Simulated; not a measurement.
**Run report: GeSi7, single-point calculation**

The run: single-point calculation of GeSi7 (R3m, 8 atoms in the cell). Method and program: DFT, PBEsol, plane waves, PAW, no spin polarisation.

The structure derives from a Materials Project entry. Some settings of this run were made unusual or wrong on purpose.

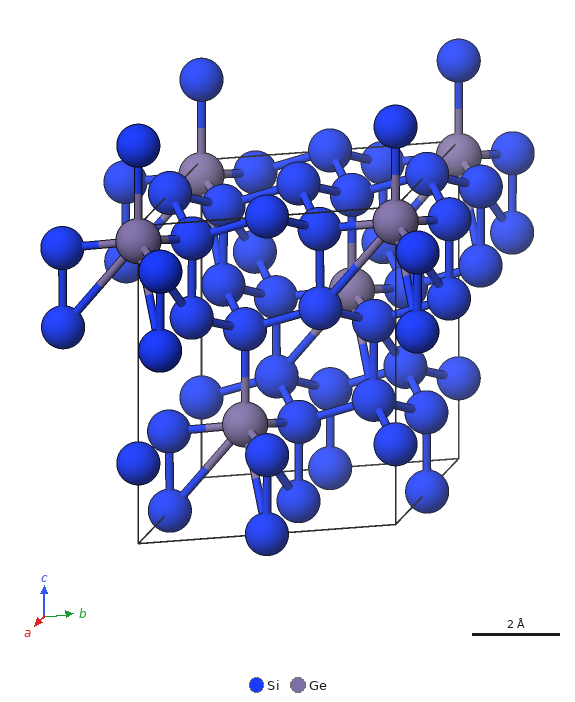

*The input geometry (ball-and-stick view of the cell 3 times as large as that of the calculation, set on its symmetry axes, seen slightly off an axis; bonded neighbours outside the cell are drawn too). An atom can appear more than once, as a periodic image.*

Near neighbours in the periodic cell (some may lie outside the picture): Si has 1 Ge at 1.82 to 2.27 Å and 3 Si at 1.89 Å; Si has 1 Ge at 2.81 Å and 4 Si at 1.89 Å; Ge has 7 Si at 1.82 to 2.81 Å.

## Input
```yaml
crystal:
  lattice:
    - [4.37231606, 0.0, 0.0]
    - [0.0, 4.37231606, 0.0]
    - [0.0, 0.0, 4.37231606]
  atoms:
    - { symbol: Si, position: [0.25261521, 0.25261521, 0.25261521] }
    - { symbol: Si, position: [0.0, 0.5, 0.5] }
    - { symbol: Si, position: [0.5, 0.5, 0.0] }
    - { symbol: Si, position: [0.5, 0.0, 0.5] }
    - { symbol: Si, position: [0.74738479, 0.25261521, 0.74738479] }
    - { symbol: Si, position: [0.74738479, 0.74738479, 0.25261521] }
    - { symbol: Si, position: [0.25261521, 0.74738479, 0.74738479] }
    - { symbol: Ge, position: [-0.0475368419, -0.0475368419, -0.0475368419] }
basis:
  ecutwfc: 420
kpoints:
  mp_grid: { grid: [6, 6, 6] }
hamiltonian:
  xc: pbesol
scf:
  occupations: { method: gaussian, width: 0.03 }
  max_iter: 80
output:
  forces: true
  eigenvalues: true
  stress: true
```

Run as:
```bash
dft run input.yaml --threads 2 --pin off --max-ram 5120MiB --backend cpu --events-out ev --progress --plain --runs-dir out
```

## What the program printed
```
Engine: dft, x86_64-unknown-linux-gnu
Pseudopotentials: kind: paw
Pseudopotential: Si, paw, valence charge 4, recommended cutoff 420 eV (normal), Si.paw
Pseudopotential: Ge, paw, valence charge 14, recommended cutoff 420 eV (normal), Ge.paw
Functional definition: PBEsol
  exchange = pbesol_x
  correlation = pbesol_c
Crystal: 8 atoms, lattice volume = 83.586 Å³
Basis set: ecut = 420 eV, 1647 PW (Γ), exchange–correlation on 60×60×60 points (8 copies of the dense FFT grid, shifted against one another)
Bands: 29, of which v1, the nominal top of the filled ones, is band 21 counted from 1 (20 counted from 0)
Symmetry: 6 space group operations
Space group: R3m (ITA 160), of the structure as read, at distance tolerance 4.4e-5 Å
k-points: 32 of 216 (time reversal used)
Non-local potential: Si, projectors of the file, l = 0: 2, l = 1: 2, l = 2: 2
Non-local potential: Ge, projectors of the file, l = 0: 2, l = 1: 2, l = 2: 3, l = 3: 1
PAW form: soft (Blöchl's): semilocal exchange-correlation on the pseudo side does not see the compensation charge
PAW frozen core: Si, regenerated for the run's functional, and the local potential with it (the file was generated under x = pbe(κ = 0.804, μ = 0.2195149727645171), c = pbe(β = 0.06672455060314922))
PAW frozen core: Ge, regenerated for the run's functional, and the local potential with it (the file was generated under x = pbe(κ = 0.804, μ = 0.2195149727645171), c = pbe(β = 0.06672455060314922))
PAW one-centre angular grid: Si, 110 points (default); XC on 64 Gauss nodes
PAW one-centre angular grid: Ge, 590 points (default); XC on 64 Gauss nodes
Initial density: superposition of atomic densities (neutral atoms: chi_scale 0, normalization atom), corrected by the library's trained network
Initial wavefunctions: pseudopotential atomic-orbital guess
Functional: x = pbesol(κ = 0.804, μ = 0.12345679012345678), c = pbesol(β = 0.046)
SCF iter   1: F=—  HF=-8570.208696 eV  |F-HF|=—  |Δ(HF+E_count)|=         —  Δρ=6.84e-3  dr2=2.97e-2  ethr=1.77e-3  ⟨swp⟩=8.0  Hψ=5093  notcnv=0  defer=2
preconditioner: auto → Resta (q_TF=auto, 2.433 Å⁻¹)  ε∞=4.2  [insulator: Δε(μ)=0.140 eV  Ē_g=14.801 eV  σ=0.030 eV  W_gap=0.55  n_scr=18 (ndim 8)  ℏωp=26.3 eV  f_vac=0.000  D(μ)=3.62/eV (n_scr^D=26)  ε∞_Penn≈4.2]
SCF iter   2: F=—  HF=-8570.199364 eV  |F-HF|=—  |Δ(HF+E_count)|=   9.33e-3  Δρ=3.40e-3  dr2=6.53e-3  ethr=7.08e-5  ⟨swp⟩=2.6  Hψ=1771  notcnv=0  defer=70
SCF iter   3: F=—  HF=-8570.196742 eV  |F-HF|=—  |Δ(HF+E_count)|=   2.62e-3  Δρ=3.72e-4  dr2=6.44e-5  ethr=1.55e-5  ⟨swp⟩=2.2  Hψ=1477  notcnv=0  defer=39
automatic band count: iteration 3 solves 28 bands in place of 29: the levels show a gap, and the empty bands left out lie too high to hold charge; the band table lists the bands solved (type scf.n_extra_bands for more)
SCF iter   4: F=—  HF=-8570.196708 eV  |F-HF|=—  |Δ(HF+E_count)|=   3.35e-5  Δρ=1.00e-4  dr2=5.09e-6  ethr=1.53e-7  ⟨swp⟩=2.2  Hψ=1492  notcnv=0  defer=39
SCF iter   5: F=—  HF=-8570.196706 eV  |F-HF|=—  |Δ(HF+E_count)|=   2.19e-6  Δρ=3.86e-5  dr2=8.98e-7  ethr=1.21e-8  ⟨swp⟩=2.0  Hψ=1526  notcnv=0  defer=39
SCF iter   6: F=-8570.196706 eV  HF=-8570.196706 eV  |F-HF|=1.91e-9  |Δ(HF+E_count)|=   3.64e-7  Δρ=9.17e-6  dr2=4.70e-8  ethr=2.38e-10  ⟨swp⟩=6.7  Hψ=4095  notcnv=0
SCF 1 converged in 6 iterations: F = -8570.196706 eV  dr2 = 4.70e-8
  greatest PAW one-centre occupation: 1.000 electrons in one spin orbital (limit 2), on the Ge atom at site 7 (counted from 0), in its partial waves of l = 2
```

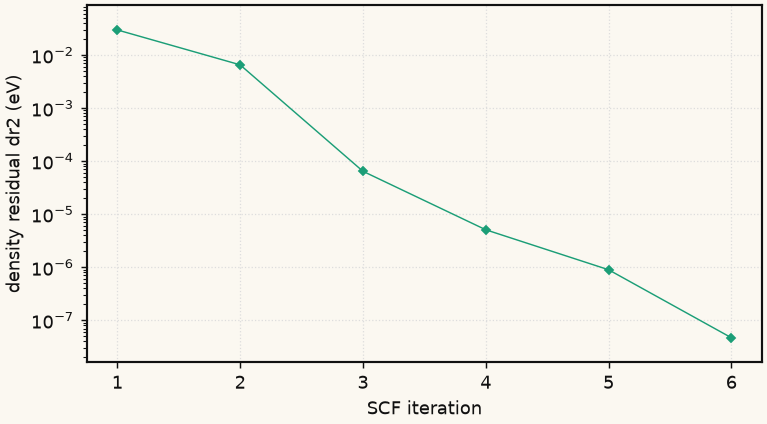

*Convergence of the self-consistent field: density residual dr2 against the SCF iteration.*

The residual falls at every step.

```
SCF converged after 6 iterations
Free energy (F): -8570.196706 eV
Harris-Foulkes:  -8570.196706 eV  (|F-HF|=1.91e-9)
Internal energy: -8570.195125 eV  (E = F + TS)
E sigma→0 (E₀):  -8570.195915 eV
Entropy (-TS):   -0.001580 eV (-0.198 meV/atom)
Fermi energy:    15.689673 eV
--- Per-component energies (eV) ---
  E_band       = 171.982892
  E_kinetic    = 515.227203
  E_local      = -2690.088845  (includes V_loc(G=0)·N_el)
  E_nonlocal   = 666.868698
  E_hartree    = 1237.501945
  E_xc         = -511.705360
  E_vxc        = -459.668955  (∫ρ·V_xc dr)
  E_paw        = -5480.519302  (= ΣΔE_a)
  E_vpaw       = -335.361559  (= ΣTr[D̂ρ^β])
  E_aug_tail   = 0.000326  (compensation charges beyond the density's cutoff)
  E_ewald      = -2308.618652
  E_core_change = 1.138861  (= ΣΔE_core)
  E_smearing   = -0.001580  (= −TS)
  E_closure    = -0.000000  (closes the sum)
  Σ components = -8570.196706   (vs F -8570.196706, Δ=0.00e0)
--- Forces (eV/Å), atoms counted from 1 ---
  atom   1  Si    -4.59925854    -4.59925854    -4.59925854
  atom   2  Si     0.23560906    -0.49632435    -0.49632435
  atom   3  Si    -0.49632435    -0.49632435     0.23560906
  atom   4  Si    -0.49632435     0.23560906    -0.49632435
  atom   5  Si    -1.47765656     4.61595514    -1.47765656
  atom   6  Si    -1.47765656    -1.47765656     4.61595514
  atom   7  Si     4.61595514    -1.47765656    -1.47765656
  atom   8  Ge     3.69562324     3.69562324     3.69562324
  max |Σ_I F_I| component: 3.29e-5 eV/Å
--- Stress (GPa, compression-positive) ---
      224.591804     -20.979458     -20.979458
      -20.979458     224.591804     -20.979458
      -20.979458     -20.979458     224.591804
  P = ⅓ Tr σ = 224.5918 GPa (2245.918 kbar)
--- Band table (eV; the first three rows and the last of 32) ---
  k-point 0: bands = ["-10.3033", "-10.3033", "-10.0535", "-9.9949", "-9.9949", "-1.9715", "4.3812", "5.0823", "5.0823", "5.5947", "5.5947", "5.7887", "11.0601", "11.0601", "11.2605", "11.3262", "11.3262", "11.4610", "14.2924", "14.5975", "14.9327", "14.9327", "15.3165", "15.3165", "16.3671", "16.3671", "17.3593", "18.6949"]
  k-point 1: bands = ["-10.3037", "-10.3032", "-10.0538", "-9.9949", "-9.9940", "-1.7706", "3.0329", "4.9625", "5.2359", "5.7153", "5.7270", "7.7095", "10.0986", "10.2119", "10.5597", "10.6507", "11.4022", "11.5737", "14.7716", "15.0357", "15.2301", "15.4797", "15.8304", "16.2232", "16.2408", "16.5324", "16.7948", "18.5010"]
  k-point 2: bands = ["-10.3044", "-10.3030", "-10.0542", "-9.9949", "-9.9921", "-1.1798", "1.3327", "5.3245", "5.6368", "6.0469", "6.1316", "8.7834", "8.9841", "9.2463", "9.5156", "10.2083", "11.9166", "12.0724", "13.9815", "14.1030", "14.6577", "15.5011", "16.1391", "17.4377", "18.1982", "18.4046", "18.8340", "18.8938"]
  k-point 31: bands = ["-10.3054", "-10.3054", "-10.0573", "-9.9895", "-9.9895", "1.7921", "2.8432", "2.8432", "3.1520", "4.3569", "4.7894", "4.7894", "5.0191", "14.0489", "14.0489", "14.4911", "14.5533", "14.5533", "14.6980", "14.6980", "15.8348", "18.0138", "18.2662", "18.2662", "18.3229", "18.6971", "18.6971", "19.4364"]
```

## Outcome

```csv
quantity,value
outcome,converged
space group (tolerance 0.01 Å),R3m (160)
electrons treated,42
free energy,−8570.1967 eV
Fermi energy,15.690 eV
gap on the k-point mesh,none (metallic)
pressure,224.59 GPa
largest force (length of the vector),7.966 eV/Å
hardware,"2 threads of Intel Xeon @ 2.50GHz (Skylake/Cascade Lake), 189 GiB of memory available, shared host"
wall time,8.4 s (CPU time 16 s)
peak memory,0.36 GiB
```

This input holds a deliberate fault: a lattice far too small (`crystal.lattice`). The atoms are squeezed together and the pressure is enormous. The program still converged, but the numbers can't be taken as results for the intended system.
